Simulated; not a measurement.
# Mg2Si3: a trial structure relaxed, part 2 of 3

Aim: relax Mg2Si3 from this start, structure listed in a database for this formula (P-1, No. 2), and see where it ends.

DFT PBE, scalar-relativistic, plane waves, PAW. Earlier steps stand in the parts before.

## (3) Relaxing cell and atoms

input.yaml

```yaml
crystal:
  lattice:
    - [3.85904, 0.0, 0.0]
    - [-1.832814, 5.909526, 0.0]
    - [-1.92353, -2.335402, 8.472072]
  atoms:
    - { symbol: Mg, position: [0.867906, 0.722321, 0.503845] }
    - { symbol: Mg, position: [0.132094, 0.277679, 0.496155] }
    - { symbol: Mg, position: [0.170159, 0.983126, 0.852737] }
    - { symbol: Mg, position: [0.829841, 0.016874, 0.147263] }
    - { symbol: Si, position: [0.500126, 0.61203, 0.904313] }
    - { symbol: Si, position: [0.499874, 0.38797, 0.095687] }
    - { symbol: Si, position: [0.855159, 0.484957, 0.734991] }
    - { symbol: Si, position: [0.144841, 0.515043, 0.265009] }
    - { symbol: Si, position: [0.598227, 0.059224, 0.645178] }
    - { symbol: Si, position: [0.401773, 0.940776, 0.354822] }
basis:
  ecutwfc: 420
kpoints:
  mp_grid: { grid: [10, 8, 6] }
hamiltonian:
  xc: pbe
scf:
  occupations: { method: gaussian, width: 0.1 }
output:
  forces: true
  stress: true
  eigenvalues: true
relax:
  adjacent_minimum: "off"
  f_tol: 0.01
  max_steps: 80
  cell: { stress_tol: 0.05 }
```

The run is started by

```bash
> dft run input.yaml --threads 1 --pin off --max-ram 2560MiB --backend cpu --events-out ev --progress --plain --runs-dir out
```

The log of the run:

```text
Warning: RAYON_NUM_THREADS=1 ignored (pool sized by the plan → 1); use --threads N
Engine: dft, aarch64-unknown-linux-gnu
Pseudopotentials: kind: paw
Pseudopotential: Mg, paw, valence charge 10, recommended cutoff 420 eV (normal), Mg.paw
Pseudopotential: Si, paw, valence charge 4, recommended cutoff 420 eV (normal), Si.paw
Functional definition: PBE
  parameter kappa = 0.804
  parameter beta = 0.06672455060314922
  exchange = pbe_x(kappa = kappa, mu = beta*pi^2/3)
  correlation = pbe_c(beta = beta)
Crystal: 10 atoms, lattice volume = 193.206 Å³
Basis set: ecut = 420 eV, 3805 PW (Γ), exchange–correlation on 54×90×128 points (8 copies of the dense FFT grid, shifted against one another)
Bands: 42, of which v1, the nominal top of the filled ones, is band 32 counted from 1 (31 counted from 0)
Symmetry: 2 space group operations
Space group: P-1 (ITA 2), of the structure as read, at distance tolerance 5.8e-5 Å
k-points: 244 of 480
Non-local potential: Mg, projectors of the file, l = 0: 3, l = 1: 2, l = 2: 1
Non-local potential: Si, projectors of the file, l = 0: 2, l = 1: 2, l = 2: 2
PAW form: soft (Blöchl's): semilocal exchange-correlation on the pseudo side does not see the compensation charge
PAW one-centre angular grid: Mg, 110 points (default); XC on 64 Gauss nodes
PAW one-centre angular grid: Si, 110 points (default); XC on 64 Gauss nodes
Initial density: superposition of atomic densities (neutral atoms: chi_scale 0, normalization atom), corrected by the library's trained network
Initial wavefunctions: pseudopotential atomic-orbital guess
Functional: x = pbe(κ = 0.804, μ = 0.2195149727645171), c = pbe(β = 0.06672455060314922)
SCF iter   1: F=—  HF=-11509.551117 eV  |F-HF|=—  |Δ(HF+E_count)|=         —  Δρ=2.22e-3  dr2=1.93e-2  ethr=1.77e-3  ⟨swp⟩=7.9  Hψ=48535  notcnv=0  defer=1
preconditioner: auto → Kerker (q_TF=auto, 2.269 Å⁻¹)  [metal: Δε(μ)=0.002 eV  Ē_g=6.997 eV  σ=0.100 eV  W_gap=0.01  n_scr=40 (ndim 8)  ℏωp=15.1 eV  f_vac=0.000  D(μ)=2.40/eV (n_scr^D=10)]
SCF iter   2: F=—  HF=-11509.549494 eV  |F-HF|=—  |Δ(HF+E_count)|=   1.62e-3  Δρ=1.37e-3  dr2=8.62e-3  ethr=3.02e-5  ⟨swp⟩=2.2  Hψ=16323  notcnv=0  defer=1
SCF iter   3: F=—  HF=-11509.548045 eV  |F-HF|=—  |Δ(HF+E_count)|=   1.45e-3  Δρ=4.38e-4  dr2=3.39e-4  ethr=1.35e-5  ⟨swp⟩=2.3  Hψ=13443  notcnv=0  defer=1
SCF iter   4: F=—  HF=-11509.547873 eV  |F-HF|=—  |Δ(HF+E_count)|=   1.73e-4  Δρ=1.51e-4  dr2=6.55e-5  ethr=5.30e-7  ⟨swp⟩=2.0  Hψ=16887  notcnv=0  defer=1
SCF iter   5: F=—  HF=-11509.547871 eV  |F-HF|=—  |Δ(HF+E_count)|=   2.15e-6  Δρ=4.06e-5  dr2=7.71e-6  ethr=1.02e-7  ⟨swp⟩=2.9  Hψ=17455  notcnv=0  defer=1
SCF iter   6: F=—  HF=-11509.547870 eV  |F-HF|=—  |Δ(HF+E_count)|=   8.22e-7  Δρ=1.33e-5  dr2=5.12e-7  ethr=1.20e-8  ⟨swp⟩=2.0  Hψ=12019  notcnv=0  defer=1
SCF iter   7: F=-11509.547870 eV  HF=-11509.547870 eV  |F-HF|=1.38e-8  |Δ(HF+E_count)|=   8.12e-8  Δρ=2.99e-6  dr2=3.67e-8  ethr=1.56e-10  ⟨swp⟩=9.3  Hψ=46181  notcnv=0
SCF 1 converged in 7 iterations: F = -11509.547870 eV  dr2 = 3.67e-8
relax step   1: F+E_penalty+E_count = -11509.54786973 eV  Δ(F+E_penalty+E_count) = +0.000e0 eV  max|allowed force component| = 7.381e-2 eV/Å  Δτ_max = 0.0000 Å  P = -0.096 GPa  Ω = 193.206 Å³  (7 SCF iters, dr2 threshold 1.00e-7 eV, accepted)
Crystal: 10 atoms, lattice volume = 193.264 Å³
Basis set: ecut = 420 eV, 3793 PW (Γ), exchange–correlation on 54×90×128 points (8 copies of the dense FFT grid, shifted against one another)
Initial density: handed on by an earlier stage of this run
Initial wavefunctions: those handed on with the density
iter 1 solved again at ethr=6.59e-6 eV; its pass at ethr=3.10e-3 eV (dr2=4.22e-3 eV) is discarded
SCF iter   1: F=—  HF=-11509.557349 eV  |F-HF|=—  |Δ(HF+E_count)|=         —  Δρ=1.20e-3  dr2=4.33e-3  ethr=6.59e-6  ⟨swp⟩=2.0  Hψ=50649  notcnv=0
preconditioner: auto → Kerker (q_TF=auto, 2.269 Å⁻¹)  [metal: Δε(μ)=0.011 eV  Ē_g=7.006 eV  σ=0.100 eV  W_gap=0.06  n_scr=38 (ndim 8)  ℏωp=15.1 eV  f_vac=0.000  D(μ)=2.44/eV (n_scr^D=10)]
SCF iter   2: F=—  HF=-11509.556904 eV  |F-HF|=—  |Δ(HF+E_count)|=   4.45e-4  Δρ=7.44e-4  dr2=1.87e-3  ethr=6.59e-6  ⟨swp⟩=1.0  Hψ=10248  notcnv=0
SCF iter   3: F=—  HF=-11509.556591 eV  |F-HF|=—  |Δ(HF+E_count)|=   3.13e-4  Δρ=1.13e-4  dr2=3.33e-5  ethr=2.93e-6  ⟨swp⟩=2.0  Hψ=12534  notcnv=0
SCF iter   4: F=—  HF=-11509.556602 eV  |F-HF|=—  |Δ(HF+E_count)|=   1.10e-5  Δρ=4.85e-5  dr2=7.09e-6  ethr=5.20e-8  ⟨swp⟩=2.0  Hψ=16476  notcnv=0
SCF iter   5: F=-11509.556601 eV  HF=-11509.556601 eV  |F-HF|=3.21e-7  |Δ(HF+E_count)|=   1.36e-6  Δρ=1.50e-5  dr2=4.02e-7  ethr=9.76e-10  ⟨swp⟩=4.9  Hψ=49407  notcnv=0
SCF 2 converged in 5 iterations: F = -11509.556601 eV  dr2 = 4.02e-7
relax step   2: F+E_penalty+E_count = -11509.55660073 eV  Δ(F+E_penalty+E_count) = -8.731e-3 eV  max|allowed force component| = 6.088e-2 eV/Å  Δτ_max = 0.0220 Å  P = -0.052 GPa  Ω = 193.264 Å³  energy of the carried Pulay correction = -5.269e-6 eV  (5 SCF iters, dr2 threshold 6.25e-7 eV, accepted)
Crystal: 10 atoms, lattice volume = 193.357 Å³
Basis set: ecut = 420 eV, 3791 PW (Γ), exchange–correlation on 54×90×128 points (8 copies of the dense FFT grid, shifted against one another)
iter 1 solved again at ethr=9.19e-7 eV; its pass at ethr=3.10e-3 eV (dr2=5.88e-4 eV) is discarded
SCF iter   1: F=—  HF=-11509.558838 eV  |F-HF|=—  |Δ(HF+E_count)|=         —  Δρ=4.80e-4  dr2=6.18e-4  ethr=9.19e-7  ⟨swp⟩=2.9  Hψ=48590  notcnv=0
preconditioner: auto → Kerker (q_TF=auto, 2.269 Å⁻¹)  [metal: Δε(μ)=0.006 eV  Ē_g=7.009 eV  σ=0.100 eV  W_gap=0.03  n_scr=38 (ndim 8)  ℏωp=15.1 eV  f_vac=0.000  D(μ)=2.52/eV (n_scr^D=10)]
SCF iter   2: F=—  HF=-11509.558766 eV  |F-HF|=—  |Δ(HF+E_count)|=   7.17e-5  Δρ=2.96e-4  dr2=2.49e-4  ethr=9.19e-7  ⟨swp⟩=1.0  Hψ=10248  notcnv=0
SCF iter   3: F=—  HF=-11509.558719 eV  |F-HF|=—  |Δ(HF+E_count)|=   4.75e-5  Δρ=3.20e-5  dr2=3.22e-6  ethr=3.89e-7  ⟨swp⟩=2.0  Hψ=12571  notcnv=0
SCF iter   4: F=—  HF=-11509.558736 eV  |F-HF|=—  |Δ(HF+E_count)|=   1.68e-5  Δρ=9.73e-6  dr2=2.53e-7  ethr=5.04e-9  ⟨swp⟩=2.1  Hψ=14510  notcnv=0
SCF iter   5: F=-11509.558736 eV  HF=-11509.558736 eV  |F-HF|=2.03e-8  |Δ(HF+E_count)|=   1.93e-8  Δρ=3.59e-6  dr2=2.50e-8  ethr=3.62e-10  ⟨swp⟩=5.9  Hψ=41858  notcnv=0
SCF 3 converged in 5 iterations: F = -11509.558736 eV  dr2 = 2.50e-8
relax step   3: F+E_penalty+E_count = -11509.55873560 eV  Δ(F+E_penalty+E_count) = -2.135e-3 eV  max|allowed force component| = 1.698e-2 eV/Å  Δτ_max = 0.0087 Å  P = -0.023 GPa  Ω = 193.357 Å³  energy of the carried Pulay correction = -1.387e-5 eV  (5 SCF iters, dr2 threshold 2.32e-7 eV, accepted)
Crystal: 10 atoms, lattice volume = 193.215 Å³
Basis set: ecut = 420 eV, 3785 PW (Γ), exchange–correlation on 54×90×128 points (8 copies of the dense FFT grid, shifted against one another)
iter 1 solved again at ethr=9.71e-7 eV; its pass at ethr=3.10e-3 eV (dr2=6.21e-4 eV) is discarded
SCF iter   1: F=—  HF=-11509.559425 eV  |F-HF|=—  |Δ(HF+E_count)|=         —  Δρ=5.47e-4  dr2=6.88e-4  ethr=9.71e-7  ⟨swp⟩=2.9  Hψ=48563  notcnv=0
preconditioner: auto → Kerker (q_TF=auto, 2.269 Å⁻¹)  [metal: Δε(μ)=0.001 eV  Ē_g=7.010 eV  σ=0.100 eV  W_gap=0.01  n_scr=38 (ndim 8)  ℏωp=15.1 eV  f_vac=0.000  D(μ)=2.56/eV (n_scr^D=10)]
SCF iter   2: F=—  HF=-11509.559335 eV  |F-HF|=—  |Δ(HF+E_count)|=   8.93e-5  Δρ=3.40e-4  dr2=2.79e-4  ethr=9.71e-7  ⟨swp⟩=1.0  Hψ=10248  notcnv=0
SCF iter   3: F=—  HF=-11509.559276 eV  |F-HF|=—  |Δ(HF+E_count)|=   5.96e-5  Δρ=3.57e-5  dr2=3.16e-6  ethr=4.36e-7  ⟨swp⟩=2.2  Hψ=12992  notcnv=0
SCF iter   4: F=—  HF=-11509.559297 eV  |F-HF|=—  |Δ(HF+E_count)|=   2.11e-5  Δρ=9.93e-6  dr2=2.00e-7  ethr=4.94e-9  ⟨swp⟩=2.0  Hψ=16953  notcnv=0
SCF iter   5: F=-11509.559297 eV  HF=-11509.559297 eV  |F-HF|=8.27e-9  |Δ(HF+E_count)|=   3.15e-9  Δρ=2.71e-6  dr2=1.67e-8  ethr=7.58e-11  ⟨swp⟩=5.9  Hψ=42136  notcnv=0
SCF 4 converged in 5 iterations: F = -11509.559297 eV  dr2 = 1.67e-8
relax step   4: F+E_penalty+E_count = -11509.55929687 eV  Δ(F+E_penalty+E_count) = -5.613e-4 eV  max|allowed force component| = 1.209e-2 eV/Å  Δτ_max = 0.0096 Å  P = +0.012 GPa  Ω = 193.215 Å³  energy of the carried Pulay correction = -7.654e-7 eV  (5 SCF iters, dr2 threshold 4.85e-8 eV, accepted)
Crystal: 10 atoms, lattice volume = 193.305 Å³
Basis set: ecut = 420 eV, 3787 PW (Γ), exchange–correlation on 54×90×128 points (8 copies of the dense FFT grid, shifted against one another)
iter 1 solved again at ethr=1.27e-7 eV; its pass at ethr=3.10e-3 eV (dr2=8.15e-5 eV) is discarded
SCF iter   1: F=—  HF=-11509.559404 eV  |F-HF|=—  |Δ(HF+E_count)|=         —  Δρ=2.17e-4  dr2=8.78e-5  ethr=1.27e-7  ⟨swp⟩=3.0  Hψ=47279  notcnv=0
preconditioner: auto → Kerker (q_TF=auto, 2.269 Å⁻¹)  [metal: Δε(μ)=0.003 eV  Ē_g=7.010 eV  σ=0.100 eV  W_gap=0.01  n_scr=38 (ndim 8)  ℏωp=15.1 eV  f_vac=0.000  D(μ)=2.54/eV (n_scr^D=10)]
SCF iter   2: F=—  HF=-11509.559432 eV  |F-HF|=—  |Δ(HF+E_count)|=   2.85e-5  Δρ=1.30e-4  dr2=3.36e-5  ethr=1.27e-7  ⟨swp⟩=1.0  Hψ=10248  notcnv=0
SCF iter   3: F=—  HF=-11509.559429 eV  |F-HF|=—  |Δ(HF+E_count)|=   3.05e-6  Δρ=1.32e-5  dr2=4.12e-7  ethr=5.25e-8  ⟨swp⟩=2.0  Hψ=12976  notcnv=0
SCF iter   4: F=—  HF=-11509.559416 eV  |F-HF|=—  |Δ(HF+E_count)|=   1.29e-5  Δρ=3.62e-6  dr2=4.74e-8  ethr=6.43e-10  ⟨swp⟩=2.0  Hψ=15465  notcnv=0
SCF iter   5: F=-11509.559416 eV  HF=-11509.559416 eV  |F-HF|=3.13e-9  |Δ(HF+E_count)|=   2.24e-9  Δρ=1.16e-6  dr2=6.81e-9  ethr=1.43e-11  ⟨swp⟩=5.1  Hψ=38820  notcnv=0
SCF 5 converged in 5 iterations: F = -11509.559416 eV  dr2 = 6.81e-9
relax step   5: F+E_penalty+E_count = -11509.55941632 eV  Δ(F+E_penalty+E_count) = -1.195e-4 eV  max|allowed force component| = 4.871e-3 eV/Å  Δτ_max = 0.0050 Å  P = -0.007 GPa  Ω = 193.305 Å³  energy of the carried Pulay correction = -9.092e-6 eV  (5 SCF iters, dr2 threshold 9.13e-9 eV, accepted)
Initial wavefunctions: pseudopotential atomic-orbital guess (no wavefunctions were taken with the density)
iter 1 solved again at ethr=5.00e-7 eV; its pass at ethr=3.10e-3 eV (dr2=3.20e-4 eV) is discarded
SCF iter   1: F=—  HF=-11509.559432 eV  |F-HF|=—  |Δ(HF+E_count)|=         —  Δρ=2.35e-5  dr2=3.86e-8  ethr=5.00e-7  ⟨swp⟩=3.0  Hψ=70010  notcnv=0
eigensolver tolerance schedule: the retry pair's looser diagonalisation over-reported the residual by 8290.17 of it (diagonalisation noise at an unbounded share of the residual, at the tolerance the schedule requests for it); recorded, not acted on — ethr = c·dr2/N_el stays at c = 1.0e-1
preconditioner: auto → Kerker (q_TF=auto, 2.269 Å⁻¹)  [metal: Δε(μ)=0.002 eV  Ē_g=7.010 eV  σ=0.100 eV  W_gap=0.01  n_scr=38 (ndim 8)  ℏωp=15.1 eV  f_vac=0.000  D(μ)=2.54/eV (n_scr^D=10)]
SCF iter   2: F=—  HF=-11509.559458 eV  |F-HF|=—  |Δ(HF+E_count)|=   2.53e-5  Δρ=1.20e-5  dr2=1.27e-8  ethr=6.04e-11  ⟨swp⟩=3.2  Hψ=23259  notcnv=0
SCF iter   3: F=—  HF=-11509.559460 eV  |F-HF|=—  |Δ(HF+E_count)|=   2.11e-6  Δρ=1.25e-6  dr2=1.45e-9  ethr=1.98e-11  ⟨swp⟩=2.0  Hψ=14178  notcnv=0
SCF iter   4: F=—  HF=-11509.559460 eV  |F-HF|=—  |Δ(HF+E_count)|=   1.78e-8  Δρ=3.29e-7  dr2=4.51e-10  ethr=2.26e-12  ⟨swp⟩=2.2  Hψ=14816  notcnv=0
SCF iter   5: F=-11509.559460 eV  HF=-11509.559460 eV  |F-HF|=1.46e-11  |Δ(HF+E_count)|=  6.60e-10  Δρ=1.12e-7  dr2=3.01e-11  ethr=1.00e-12  ⟨swp⟩=4.2  Hψ=44124  notcnv=0
SCF 6 converged in 5 iterations: F = -11509.559460 eV  dr2 = 3.01e-11
relax step   6: F+E_penalty+E_count = -11509.55945976 eV  Δ(F+E_penalty+E_count) = -4.344e-5 eV  max|allowed force component| = 4.854e-3 eV/Å  Δτ_max = 0.0000 Å  P = -0.007 GPa  Ω = 193.305 Å³  stress off target by 1.47e-2 GPa  SCF on the basis re-selected at this cell (its energy is not comparable with the rows above)  (5 SCF iters)
basis re-selected at this cell: Δ(F+E_penalty+E_count) = -4.344e-5 eV, ΔP = +0.000 GPa vs the last step (what re-selecting the basis moved, of the pressure what is left beyond the Pulay correction that the steps carried, after the strain that the cell walked since its last selection, with what the two solves' SCF thresholds leave and, on support functions, any second-order correction that the steps lacked; it is no measure of the basis error at this ecutwfc). This SCF's stress stands 1.47e-2 GPa from its target on what of the cell is left free (relax.cell.stress_tol is 5.00e-2 GPa) and its largest allowed force component is 4.85e-3 eV/Å (relax.f_tol is 1.00e-2 eV/Å): within both
SCF converged after 5 iterations
Free energy (F): -11509.559460 eV
Harris-Foulkes:  -11509.559460 eV  (|F-HF|=1.46e-11)
Internal energy: -11509.546759 eV  (E = F + TS)
E sigma→0 (E₀):  -11509.553109 eV
Entropy (-TS):   -0.012701 eV (-1.270 meV/atom)
Fermi energy:    7.267521 eV
--- Per-component energies (eV) ---
  E_band       = -1339.048887
  E_kinetic    = 541.734460
  E_local      = -7126.933522  (includes V_loc(G=0)·N_el)
  E_nonlocal   = 536.926341
  E_hartree    = 2632.651461
  E_xc         = -446.450538
  E_vxc        = -429.336136  (∫ρ·V_xc dr)
  E_paw        = -4245.569705  (= ΣΔE_a)
  E_vpaw       = -126.743109  (= ΣTr[D̂ρ^β])
  E_aug_tail   = 0.000029  (compensation charges beyond the density's cutoff)
  E_ewald      = -3401.905283
  E_smearing   = -0.012701  (= −TS)
  E_closure    = 0.000000  (closes the sum)
  Σ components = -11509.559460   (vs F -11509.559460, Δ=0.00e0)
--- Forces (eV/Å), atoms counted from 1 ---
  atom   1  Mg    -0.00020456    -0.00310943     0.00154365
  atom   2  Mg     0.00020456     0.00310943    -0.00154365
  atom   3  Mg    -0.00002594     0.00032911    -0.00274585
  atom   4  Mg     0.00002594    -0.00032911     0.00274585
  atom   5  Si     0.00035037     0.00383201     0.00118654
  atom   6  Si    -0.00035037    -0.00383201    -0.00118654
  atom   7  Si    -0.00016728     0.00376973     0.00485395
  atom   8  Si     0.00016728    -0.00376973    -0.00485395
  atom   9  Si    -0.00034395    -0.00326483    -0.00073953
  atom  10  Si     0.00034395     0.00326483     0.00073953
  max |Σ_I F_I| component: 0.00e0 eV/Å
--- Stress (GPa, compression-positive) ---
       -0.014270      -0.001958       0.000501
       -0.001958      -0.004995       0.000873
        0.000501       0.000873      -0.001762
  P = ⅓ Tr σ = -0.0070 GPa (-0.070 kbar)
--- Band table (eV; the first three rows and the last of 244) ---
  k-point 0: bands = ["-69.1869", "-69.1860", "-69.0667", "-69.0657", "-35.9552", "-35.9550", "-35.9469", "-35.9421", "-35.9279", "-35.9196", "-35.8349", "-35.8333", "-35.8304", "-35.8297", "-35.8030", "-35.7951", "-4.3659", "-3.0624", "-2.5565", "-0.0171", "0.5055", "1.6239", "2.1552", "3.3450", "4.0105", "4.3727", "4.6521", "4.9990", "5.3941", "5.5656", "6.3316", "7.2185", "8.1065", "8.2531", "8.4022", "9.2409", "9.4557", "10.1404", "10.2387", "10.2627", "11.3628", "11.4835"]
  k-point 1: bands = ["-69.1869", "-69.1860", "-69.0667", "-69.0657", "-35.9552", "-35.9550", "-35.9469", "-35.9421", "-35.9279", "-35.9196", "-35.8349", "-35.8333", "-35.8304", "-35.8297", "-35.8030", "-35.7951", "-4.3200", "-3.3104", "-2.2896", "-0.1792", "0.7047", "1.5649", "2.2447", "3.0837", "3.5633", "4.6829", "4.9996", "5.0020", "5.3064", "5.5522", "6.3428", "7.6807", "8.1437", "8.1613", "8.3899", "9.0267", "9.4241", "9.7384", "10.2168", "10.6207", "10.8341", "11.8809"]
  k-point 2: bands = ["-69.1869", "-69.1860", "-69.0667", "-69.0657", "-35.9552", "-35.9550", "-35.9469", "-35.9421", "-35.9280", "-35.9196", "-35.8349", "-35.8333", "-35.8305", "-35.8297", "-35.8030", "-35.7951", "-4.1836", "-3.6615", "-1.9194", "-0.4228", "1.0057", "1.5736", "2.2000", "2.7262", "3.3010", "4.3563", "5.0084", "5.3301", "5.5254", "6.0691", "6.3662", "7.8743", "8.1717", "8.2803", "8.6034", "8.6932", "9.2677", "9.4294", "10.0196", "10.6571", "10.8440", "11.3782"]
  k-point 243: bands = ["-69.1864", "-69.1864", "-69.0663", "-69.0660", "-35.9551", "-35.9551", "-35.9467", "-35.9467", "-35.9231", "-35.9231", "-35.8355", "-35.8352", "-35.8307", "-35.8301", "-35.8007", "-35.7974", "-2.5932", "-1.8812", "-1.7643", "-0.2944", "-0.1490", "1.2381", "1.7139", "2.6921", "3.1339", "3.4138", "3.9975", "4.0222", "4.3200", "4.9694", "5.4896", "6.1662", "6.9240", "7.2773", "7.9871", "8.7724", "8.9301", "9.1590", "9.6599", "9.9919", "10.3085", "11.0657"]
--- Relaxed structure (5 steps of the walk, 5 accepted, 1 SCFs on fresh bases) ---
  F+E_penalty+E_count = -11509.55945976 eV   max|allowed force component| = 4.854e-3 eV/Å   (the final SCF, on the basis selected at the relaxed cell)
  cell:  # Å, volume = 193.3052 Å³
    - [3.839385171669124, -0.032123418629213016, -0.010883366644857784]
    - [-1.8726712010307724, 5.955542648289575, -0.02770604406944937]
    - [-1.9181859034798403, -2.3786768270880096, 8.495012606434214]
  atoms:
    - { symbol: Mg, position: [0.8626102575081385, 0.7212593176499225, 0.5040156521614809] }
    - { symbol: Mg, position: [0.1373897424918616, 0.2787406823500776, 0.49598434783851936] }
    - { symbol: Mg, position: [0.16900828358858705, 0.9854475156659319, 0.8524545944257659] }
    - { symbol: Mg, position: [0.830991716411413, 0.014552484334068451, 0.14754540557423432] }
    - { symbol: Si, position: [0.5072990199210445, 0.609984022210505, 0.9044352910327981] }
    - { symbol: Si, position: [0.4927009800789555, 0.39001597778949504, 0.09556470896720219] }
    - { symbol: Si, position: [0.8608939493074068, 0.48798577066140125, 0.733993277443617] }
    - { symbol: Si, position: [0.1391060506925929, 0.5120142293385986, 0.266006722556383] }
    - { symbol: Si, position: [0.6032752880988592, 0.061914572559818, 0.6443494527591804] }
    - { symbol: Si, position: [0.3967247119011407, 0.9380854274401821, 0.35565054724081974] }
```

Run time: 12 min. Hardware: 1 thread of Arm Neoverse V1, shared host; peak memory 1.4 GiB.

Relaxation path:

```
step  E - E(step 1) (eV/cell)  largest force component (eV/Å)  pressure (GPa)  volume (Å³)
   1                   0.0000                          0.0738           -0.10       193.21
   2                  -0.0087                          0.0609           -0.05       193.26
   3                  -0.0109                          0.0170           -0.02       193.36
   4                  -0.0114                          0.0121            0.01       193.21
   5                  -0.0115                          0.0049           -0.01       193.31
   6                  -0.0116                          0.0049           -0.01       193.31
```

Step 1 is the start. Step 6 repeats the geometry before it on a plane-wave basis chosen anew for that cell, so its energy need not be comparable with the rows above.

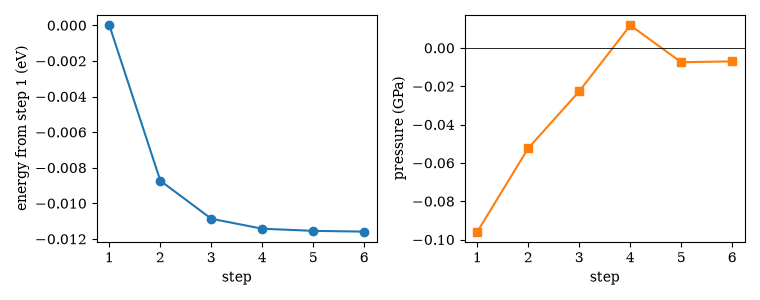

Energy and pressure along the relaxation.

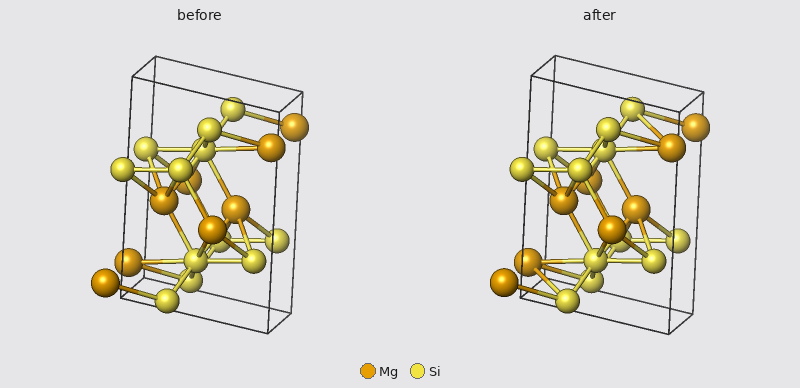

Before and after, at one scale. The change is too small to see at this scale.

|  | before | after | change |
| --- | --- | --- | --- |
| a (Å) | 3.859 | 3.840 | -0.5 % |
| b (Å) | 6.187 | 6.243 | +0.9 % |
| c (Å) | 8.996 | 9.028 | +0.4 % |
| α (°) | 100.64 | 101.06 | +0.4 % |
| β (°) | 102.35 | 102.29 | -0.1 % |
| γ (°) | 107.23 | 107.93 | +0.7 % |
| volume (Å³/atom) | 19.32 | 19.33 | +0.1 % |
| shortest distance (Å) | 2.401 | 2.402 | 0.0 % |
| space group (0.01 Å) | P-1 | C2/m | changed |

Forces and stress were held to the start's 2 operations: a distortion of lower symmetry was not tested.

[end of part 2 of 3]
